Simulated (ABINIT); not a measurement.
# Positron calculation, with input and output: Ca (part 1 of 2)

- system: Ca (Fm-3m, 1 atom in the cell)
- method: Kohn-Sham DFT of a periodic cell, PBEsol, JTH PAW PBE v2.0, no spin polarisation (ABINIT 10.8.3)

The structure derives from an entry of the Crystallography Open Database.

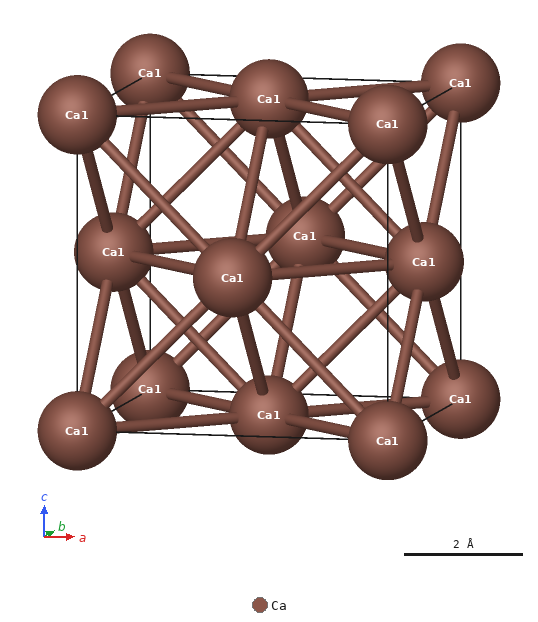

Fig. 1: The input geometry (ball-and-stick view of the cell 4 times as large as that of the calculation, set on its symmetry axes, seen slightly off an axis; atoms are numbered from 1 in the order of the input). An atom can appear more than once, as a periodic image. Near neighbours in the periodic cell (some may lie outside the picture): Ca has 12 Ca at 3.85 Å.

Input file
```
# Datasets
ndtset 2

# Pseudopotentials
pp_dirpath "./"
pseudos "Ca.GGA_PBE-JTH.xml"

# Structure
acell 3.8506459596 3.8506459596 3.8506459596 Angstrom
rprim
     0.0000000000     0.7071067812     0.7071067812
     0.7071067812     0.0000000000     0.7071067812
     0.7071067812     0.7071067812     0.0000000000
ntypat 1
znucl 20
natom 1
typat 1
chkprim 0
chksymtnons 0
tolsym 1.0e-6
xred
            0.0            0.0            0.0

# Plane-wave basis
ecut 19.0
pawecutdg 38.0
ecutsm 0.5

# Exchange and correlation
ixc -116133

# SCF cycle
nstep 80

# Output
iomode 3
prteig 0
prtebands 0
prtwf 0

# Dataset 1: electrons
kptopt1 1
ngkpt1 6 6 6
nshiftk1 1
shiftk1 0.0 0.0 0.0
nband1 9
occopt1 6
tsmear1 0.00367493
tolvrs1 1.0e-10
prtden1 1

# Dataset 2: positron in the electrons' density
positron2 1
ixcpositron2 11
getden2 1
kptopt2 0
nkpt2 1
kpt2 0.0 0.0 0.0
nband2 1
occopt2 2
occ2 1.0
posocc2 1.0
toldfe2 1.0e-7
nline2 10
nnsclo2 2
optforces2 0
optstress2 0
prtden2 0
```

Machine: 1 thread of Arm Neoverse V2, 24 GiB of memory available, shared host.

Run as:
```bash
abinit run.abi > log 2>&1
```

The program's output
```
.Version 10.8.3 of ABINIT
 DATASET    1 : space group Fm -3 m (#225); Bravais cF (face-center cubic)
================================================================================
 Values of the parameters that define the memory need for DATASET  1.
     intxc =       0    ionmov =       0      iscf =      17    lmnmax =      18
     lnmax =       6     mgfft =      30  mpssoang =       3    mqgrid =    3001
     natom =       1  nloc_mem =       2    nspden =       1   nspinor =       1
    nsppol =       1      nsym =      48    n1xccc =       1    ntypat =       1
    occopt =       6   xclevel =       2
       mpw =        1089          nfft =       27000          nkpt =          16
 PAW method is used; the additional fine FFT grid is defined by:
   mgfftf=        45    nfftf =     91125
================================================================================
================================================================================

 DATASET    2 : space group Fm -3 m (#225); Bravais cF (face-center cubic)
================================================================================
 Values of the parameters that define the memory need for DATASET  2.
     intxc =       0    ionmov =       0      iscf =      17    lmnmax =      18
     lnmax =       6     mgfft =      30  mpssoang =       3    mqgrid =    3001
     natom =       1  nloc_mem =       2    nspden =       1   nspinor =       1
    nsppol =       1      nsym =      48    n1xccc =       1    ntypat =       1
    occopt =       2   xclevel =       2
       mpw =         534          nfft =       27000          nkpt =           1
 PAW method is used; the additional fine FFT grid is defined by:
   mgfftf=        45    nfftf =     91125
================================================================================
================================================================================

--------------------------------------------------------------------------------
------------- Echo of variables that govern the present computation ------------
--------------------------------------------------------------------------------
 -outvars: echo values of preprocessed input variables --------
            acell      7.2766662715E+00  7.2766662715E+00  7.2766662715E+00 Bohr
              amu      4.00780000E+01
          chkprim           0
      chksymtnons           0
             ecut      1.90000000E+01 Hartree
           ecutsm      5.00000000E-01 Hartree
           getden1          0
           getden2          1
              ixc     -116133
      ixcpositron1          1
      ixcpositron2         11
           jdtset        1    2
           kptopt1          1
           kptopt2          0
         kptrlatt        6    0    0      0    6    0      0    0    6
          kptrlen1     4.36599976E+01
          kptrlen2     3.00000000E+01
            natom           1
            nband1          9
            nband2          1
           ndtset           2
            ngfft          30      30      30
          ngfftdg          45      45      45
             nkpt1         16
             nkpt2          1
            nline1          4
            nline2         10
           nnsclo1          0
           nnsclo2          2
            nstep          80
             nsym          48
           ntypat           1
           occopt1          6
           occopt2          2
        optforces1          2
        optforces2          0
        optstress1          1
        optstress2          0
        pawecutdg      3.80000000E+01 Hartree
         positron1          0
         positron2          1
           prtden1          1
           prtden2          0
        prtebands           0
           prteig           0
            prtwf           0
            rprim      0.0000000000E+00  7.0710678120E-01  7.0710678120E-01
                       7.0710678120E-01  0.0000000000E+00  7.0710678120E-01
                       7.0710678120E-01  7.0710678120E-01  0.0000000000E+00
           shiftk1     0.00000000E+00  0.00000000E+00  0.00000000E+00
           shiftk2     5.00000000E-01  5.00000000E-01  5.00000000E-01
          spgroup         225
           toldfe1     0.00000000E+00 Hartree
           toldfe2     1.00000000E-07 Hartree
           tolsym      1.00000000E-06
           tolvrs1     1.00000000E-10
           tolvrs2     0.00000000E+00
           tsmear1     3.67493000E-03 Hartree
           tsmear2     1.00000000E-02 Hartree
            typat      1
           useylm           1
            znucl       20.00000

================================================================================

 chkinp: Checking input parameters for consistency, jdtset=   1.

 chkinp: Checking input parameters for consistency, jdtset=   2.

================================================================================
== DATASET  1 ==================================================================

--- !DatasetInfo
iteration_state: {dtset: 1, }
dimensions: {natom: 1, nkpt: 16, mband: 9, nsppol: 1, nspinor: 1, nspden: 1, mpw: 1089, }
cutoff_energies: {ecut:  19.0, pawecutdg:  38.0, }
electrons: {nelect:   1.00000000E+01, charge:   0.00000000E+00, occopt:   6.00000000E+00, tsmear:   3.67493000E-03, }
meta: {optdriver: 0, ionmov: 0, optcell: 0, iscf: 17, paral_kgb: 0, }
...

 Real(R)+Recip(G) space primitive vectors, cartesian coordinates (Bohr,Bohr^-1):
 R(1)=  0.0000000  5.1453801  5.1453801  G(1)= -0.0971746  0.0971746  0.0971746
 R(2)=  5.1453801  0.0000000  5.1453801  G(2)=  0.0971746 -0.0971746  0.0971746
 R(3)=  5.1453801  5.1453801  0.0000000  G(3)=  0.0971746  0.0971746 -0.0971746
 Unit cell volume ucvol=  2.7244722E+02 bohr^3
 Angles (23,13,12)=  6.00000000E+01  6.00000000E+01  6.00000000E+01 degrees

 Coarse grid specifications (used for wave-functions):

 getcut: wavevector=  0.0000  0.0000  0.0000  ngfft=  30  30  30
         ecut(hartree)=     19.000   => boxcut(ratio)=   2.10343

 Fine grid specifications (used for densities):

 getcut: wavevector=  0.0000  0.0000  0.0000  ngfft=  45  45  45
         ecut(hartree)=     38.000   => boxcut(ratio)=   2.17903

--- Pseudopotential description ------------------------------------------------
- pspini: atom type   1  psp file is ./Ca.GGA_PBE-JTH.xml
 Pseudopotential format is: paw10
 basis_size (lnmax)=  6 (lmn_size= 18), orbitals=   0   0   1   1   2   2
 Spheres core radius: rc_sph= 1.91415326
 Shapefunction is SIN type: shapef(r)=[sin(pi*r/rshp)/(pi*r/rshp)]**2
 Radius for shape functions =  1.70813664
 Compensation charge density is not taken into account in XC energy/potential

   1.62247523E+02                                ecore*ucvol(ha*bohr**3)
--------------------------------------------------------------------------------

================================================================================

--- !BeginCycle
iteration_state: {dtset: 1, }
solver: {iscf: 17, nstep: 80, nline: 4, wfoptalg: 10, }
tolerances: {tolvrs: 1.00E-10, }
...

     iter   Etot(hartree)      deltaE(h)  residm     nres2
 ETOT  1  -36.960811866947    -3.696E+01 2.624E-01 1.740E-01
 ETOT  2  -36.989669537377    -2.886E-02 8.539E-03 6.688E-02
 ETOT  3  -36.989584496224     8.504E-05 2.790E-03 1.558E-02
 ETOT  4  -36.989589208669    -4.712E-06 3.308E-03 2.671E-03
 ETOT  5  -36.989581570193     7.638E-06 1.915E-03 1.671E-04
 ETOT  6  -36.989581389194     1.810E-07 1.728E-03 4.404E-06
 ETOT  7  -36.989581389235    -4.141E-11 8.918E-04 7.396E-07
 ETOT  8  -36.989581387741     1.495E-09 6.994E-04 4.441E-08
 ETOT  9  -36.989581387657     8.372E-11 3.191E-04 5.539E-09
 ETOT 10  -36.989581387643     1.400E-11 2.368E-04 1.741E-11

 At SCF step   10       nres2   =  1.74E-11 < tolvrs=  1.00E-10 =>converged.

 Cartesian components of stress tensor (hartree/bohr^3)
  sigma(1 1)=  3.85005293E-06  sigma(3 2)=  0.00000000E+00
  sigma(2 2)=  3.85005293E-06  sigma(3 1)=  0.00000000E+00
  sigma(3 3)=  3.85005293E-06  sigma(2 1)=  0.00000000E+00

--- !ResultsGS
iteration_state: {dtset: 1, }
comment   : Summary of ground state results
lattice_vectors:
- [  0.0000000,   5.1453801,   5.1453801, ]
- [  5.1453801,   0.0000000,   5.1453801, ]
- [  5.1453801,   5.1453801,   0.0000000, ]
lattice_lengths: [   7.27667,    7.27667,    7.27667, ]
lattice_angles: [ 60.000,  60.000,  60.000, ] # degrees, (23, 13, 12)
lattice_volume:   2.7244722E+02
convergence: {deltae:  1.400E-11, res2:  1.741E-11, residm:  2.368E-04, diffor: null, }
etotal    :  -3.69895814E+01
entropy   :   0.00000000E+00
fermie    :   1.33527359E-01
cartesian_stress_tensor: # hartree/bohr^3
- [  3.85005293E-06,   0.00000000E+00,   0.00000000E+00, ]
- [  0.00000000E+00,   3.85005293E-06,   0.00000000E+00, ]
- [  0.00000000E+00,   0.00000000E+00,   3.85005293E-06, ]
pressure_GPa:  -1.1327E-01
xred      :
- [  0.0000E+00,   0.0000E+00,   0.0000E+00, Ca]
cartesian_forces: # hartree/bohr
- [ -0.00000000E+00,  -0.00000000E+00,  -0.00000000E+00, ]
force_length_stats: {min:   0.00000000E+00, max:   0.00000000E+00, mean:   0.00000000E+00, }
...

 Integrated electronic density in atomic spheres:
 ------------------------------------------------
 Atom  Sphere_radius  Integrated_density
    1        1.91415          7.39692219

================================================================================
```
